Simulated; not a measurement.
# GaN (P6_3mc): Cl_N, q = 0, part 2 of 2

Aim: the structure, spin and electronic states of Cl_N in GaN (P6_3mc) with charge 0. The model is a cell of 72 host atoms with 1 N taken out and 1 Cl put in.

Plane-wave PAW DFT, r2SCAN; relaxation and single points of a defect supercell.

So far: Set-up; Relaxation, r2SCAN.

### 3. Levels and charges at this geometry

Level of this step: plane-wave PAW DFT, r2SCAN; single point of a neutral defect supercell on the structure relaxed with r2SCAN; PAW set soft_1.

The relaxed structure is kept and the sampling changed to a 2×2×2 shifted mesh. This run also reports how far each state near the gap is spread.

The sampling is now a 2×2×2 shifted mesh.

The input, q0.point/input.yaml:

```yaml
crystal:
  checkpoint: "../q0.relax.run"
  host: checkpoint
basis:
  ecutwfc: 500
  xc_grid: 2
hamiltonian:
  xc: r2scan
  pseudopotentials: { kind: paw, paw: { folder: soft_1 } }
kpoints:
  mp_grid: { grid: [2, 2, 2], shift: [0.5, 0.5, 0.5] }
scf:
  occupations: { method: fermi_dirac, width: 0.01 }
  max_iter: 60
output:
  forces: true
  eigenvalues: true
  charged_corrections:
    epsilon: [5.83, 5.83, 6.02]
    static_epsilon: [10.1, 10.1, 11.19]
    defect_position: [0.555556, 0.444444, 0.437947]
  eigenstates: { localisation: true }
  populations: true
  band_densities: [{ bands: [v1, v1] }, { bands: [c1, c1] }]
  write_density: true
  write_potential: true
  volumetric_format: npy
checkpoint:
  read: "../q0.relax.run"
  write: "../q0.point.run"
  compress: false
  write_wavefunctions: false
  write_every: 100000
```

Command:

```bash
> dft run input.yaml --threads 4 --pin off --max-ram 15073MiB --backend cpu --events-out ev --progress --plain --runs-dir out
```

Numbers of over 12 decimals in the logs are rounded to 6 here.

What it wrote:

```text
[...]
crystal.checkpoint: the structure is that of <dir>, a `relax` run, at its step 8: its result, under r2scan at a charge of 0 e; 72 atoms read, 0 with a starting moment; crystal.structure_sha256 for this input is
[...]
Crystal: 72 atoms, lattice volume = 818.845 Å³
Basis set: ecut = 500 eV, 20899 PW (Γ), exchange–correlation on 144×144×160 points (8 copies of the dense FFT grid, shifted against one another)
Bands: 397, of which v1, the nominal top of the filled ones, is band 325 counted from 1 (324 counted from 0)
Symmetry: 1 space group operations
[...]
k-points: 4 of 8 (time reversal used)
[...]
SCF iter   8: F=-151043.097539 eV  HF=-151043.097539 eV  |F-HF|=1.89e-9  |Δ(HF+E_count)|=  8.73e-10  Δρ=1.09e-6  dr2=7.70e-9  dr2_τ=4.33e-10  ethr=1.54e-11  ⟨swp⟩=8.0  Hψ=9491  notcnv=0
SCF 1 converged in 8 iterations: F = -151043.097539 eV  dr2 = 7.70e-9
[...]
SCF converged after 8 iterations
Free energy (F): -151043.097539 eV
[...]
Internal energy: -151043.097539 eV  (E = F + TS)
E sigma→0 (E₀):  -151043.097539 eV
Fermi energy:    13.591203 eV
[...]
--- Forces (eV/Å), atoms counted from 1 ---
  atom   1  Ga    -0.03504219     0.03024013    -0.02136265
  atom   2  Ga     0.00349326    -0.00863371     0.00514566
  [... 8 atoms left out ...]
  atom  11  N      0.00202550     0.11811519     0.08615498
  [... 14 atoms left out ...]
  atom  26  Ga     0.05881172     0.00974463     0.02144269
  atom  27  N     -0.05834342    -0.03236571    -0.00852110
  [... 5 atoms left out ...]
  atom  33  Ga    -0.01065482     0.01459812     0.01339988
  atom  34  Ga     0.13686500    -0.04180027    -0.01579281
  atom  35  Cl    -0.04395540     0.02786286    -0.03899127
  [... 7 atoms left out ...]
  atom  43  N     -0.09309552    -0.07757868     0.03362398
  [... 14 atoms left out ...]
  atom  58  Ga    -0.03662933    -0.06004489    -0.01516217
  atom  59  N     -0.02752501     0.05533522     0.04869312
  [... 7 atoms left out ...]
  atom  67  N      0.03155923    -0.02340826     0.04116756
  [... 5 atoms left out ...]
  max |Σ_I F_I| component: 2.45e-3 eV/Å
--- Band table (eV) ---
[...]
[... further k-points left out ...]
--- Löwdin populations: 72 sites ---
  site symbol       q [e]
     0     Ga     12.1559
     1     Ga     12.1566
  [... 8 atoms left out ...]
    10      N      5.8205
  [... 14 atoms left out ...]
    25     Ga     12.2138
    26      N      5.8200
  [... 5 atoms left out ...]
    32     Ga     12.1934
    33     Ga     12.2284
    34     Cl      6.9444
  [... 7 atoms left out ...]
    42      N      5.8212
  [... 14 atoms left out ...]
    57     Ga     12.2178
    58      N      5.8197
  [... 7 atoms left out ...]
    66      N      5.8217
  [... 5 atoms left out ...]
  spilling = 0.001789 (of n_electrons = 650.000000)
--- Band densities, each state counted as filled ---
  window                                       electrons  max residual (eV)  cut levels
  bands: [v1, v1]                               2.000000             1.4e-9           0
  bands: [c1, c1]                               2.000000             1.2e-4           0
```

The job ended after 1.8 min (4 threads of Intel Xeon 6975P-C (Granite Rapids), shared host; peak memory 7.2 GiB).

Under r2SCAN at a 2×2×2 shifted mesh the largest force component on this structure is 0.14 eV/Å, so it isn't at rest in these settings.

From eigenstates.tsv, first k-point; energies on the run's zero. The participation number counts the atoms that a state is spread over, of 72; bands count from 0.

```
spin  band  energy (eV)  occupation  participation  largest share on  share
both   319        8.982        2.00           40.6               N31   0.05
both   320        9.016        2.00           44.6               N15   0.05
both   321        9.060        2.00           37.6               N44   0.04
both   322        9.264        2.00           43.9               N23   0.04
both   323        9.316        2.00           42.1               N23   0.04
both   324       13.338        2.00           59.9              Ga34   0.04
both   325       13.926        0.00           40.3              Ga26   0.06
both   326       14.067        0.00           40.6              Ga34   0.08
both   327       14.272        0.00           52.5              Ga58   0.05
both   328       14.373        0.00           51.9              Cl35   0.06
both   329       14.542        0.00           57.4              Ga34   0.04
```

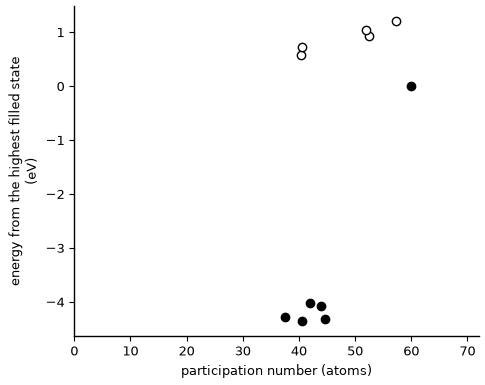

States next to the filling edge at the first k-point: energy against spread. Filled marks are occupied, open marks empty.

Under r2SCAN at the first k-point of a 2×2×2 shifted mesh, the highest filled state is spread over 60 of 72 atoms, and the lowest empty one, 0.59 eV above it, is spread over 40 of 72 atoms.

Valence electrons by atom (Löwdin), nearest atoms first, with the excess over far atoms of the same element, which can also hold differences between inequivalent host sites (the log counts sites from 0):

```
atom  distance from the centre (Å)  electrons  excess
Cl35                          0.03      6.944       -
Ga26                          2.35     12.214   0.050
Ga58                          2.36     12.218   0.054
Ga34                          2.39     12.228   0.064
Ga33                          2.43     12.193   0.029
 N43                          3.20      5.821  -0.004
 N67                          3.20      5.822  -0.003
 N11                          3.21      5.821  -0.004
```

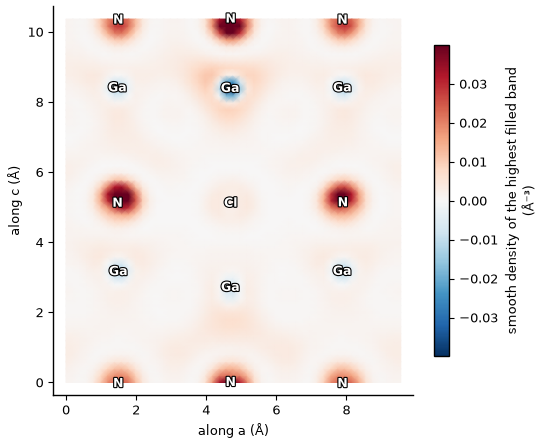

Smooth density of the highest filled band in the ac plane at fractional y = 0.444, through the centre, with atoms of Ga and N and Cl within 0.45 Å of it.

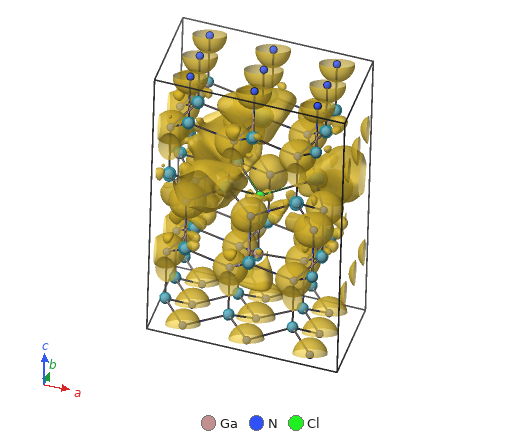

Surfaces of smooth density of the highest filled band = ±0.0039 Å⁻³, which hold about 50 % of the integral of its size. The two colours are the two signs.

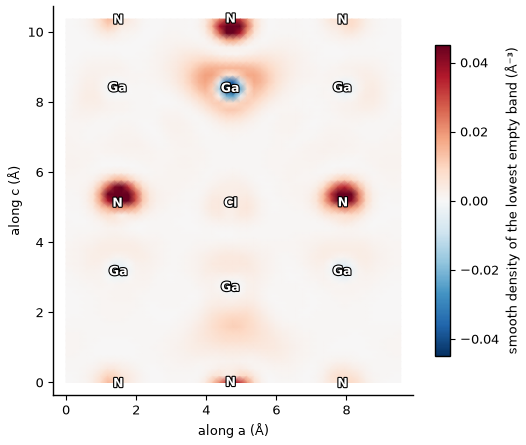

Smooth density of the lowest empty band in the ac plane at fractional y = 0.444, through the centre, with atoms of Ga and N and Cl within 0.45 Å of it.

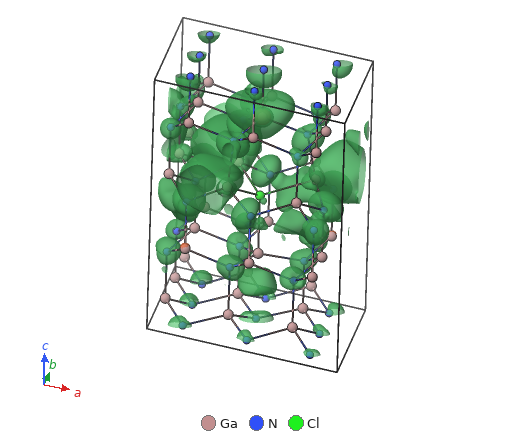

Surfaces of smooth density of the lowest empty band = ±0.0058 Å⁻³, which hold about 50 % of the integral of its size. The two colours are the two signs.

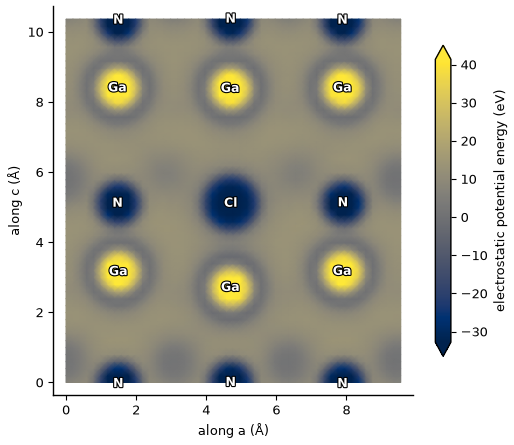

Electrostatic potential energy in the ac plane at fractional y = 0.444, through the centre, with atoms of Ga and N and Cl within 0.45 Å of it. With pseudopotentials it is smooth inside the atoms' cores, unlike the true potential.

From the caveats of place-levels on the r2SCAN run of this state at a 2×2×2 shifted mesh, each cut to its opening words:

- charge 0: a band-filling correction moves a carrier to the host's band edge, which changes its energy by -1.396 eV
- charge 0: its alignment with the host at atomic sites is doubtful: the mean over the far sites moves by -0.0972 eV from their farther parts to their nearer, more than [...]
- charge 0: its displacements don't fall off away from the defect: farther atoms stand 0.016 Å off the host's places

### 4. Summary of results

| Property | Result |
| --- | --- |
| charge | 0 |
| total moment | none, the run has no spin polarisation |
| energy gained in the first finished relaxation of this state as set up | 8.22 eV, from the randomly displaced start |
| largest displacement from the ideal sites | 0.48 Å |
| neighbours of Cl35 | Ga 2.36, Ga 2.37, Ga 2.39, Ga 2.41, N 3.20, N 3.20, N 3.21, N 3.21, N 3.21, N 3.21, N 3.21, N 3.21, N 3.22, N 3.24 Å |
| move of Cl35 off its site | 0.02 Å |
| highest filled state at the first k-point | spread over 60 of 72 atoms |
| lowest empty state at the first k-point | 0.59 eV above it, spread over 40 of 72 atoms |

At charge 0 the cell relaxes by 8.22 eV from its start (a figure that depends in part on that start) in its first finished relaxation; after the last one (r2SCAN) atoms stand up to 0.48 Å from the ideal sites; at the first k-point the highest filled state is spread over 60 of 72 atoms and the lowest empty one lies 0.59 eV above it. place-levels (r2SCAN) holds charge 0 at 0 μB (lowest) and 2 μB (0.77 eV over the lowest), and puts (+1/0) at 2.41 eV (with band filling) and (0/−1) at 3.58 eV (with band filling) above the valence top, with a gap of 2.35 eV. The energy fell by 8.222 eV from the randomly displaced start; against the sites as typed, Ga33 ends farthest off, by 0.48 Å, once the mean shift is taken out. Under r2SCAN at a 2×2×2 shifted mesh, the place-levels run that reads this state adds a band-filling term of -1.40 eV, which it does where it finds carriers beyond a band edge of the host. Limits: r2SCAN makes the gap too small and tends to spread out bound carriers; force components of up to 0.14 eV/Å remain in a run at the final settings.

[Logs are printed without paths, hosts, clocks, repeated set-up lines and the standing remarks that a program may print on its own settings, such as how far it seeks lower states.]

[Hosts, paths, dates, database ids (printed as entryN), source tags and the programs' standing remarks are cut or masked in the printed files.]

[A defect's name tells the site on which it was built; relaxed atoms can leave that site.]

[For some hosts the program warned that the k-mesh of the response run may be too coarse for force constants and the static dielectric constant; such warnings are not shown here.]
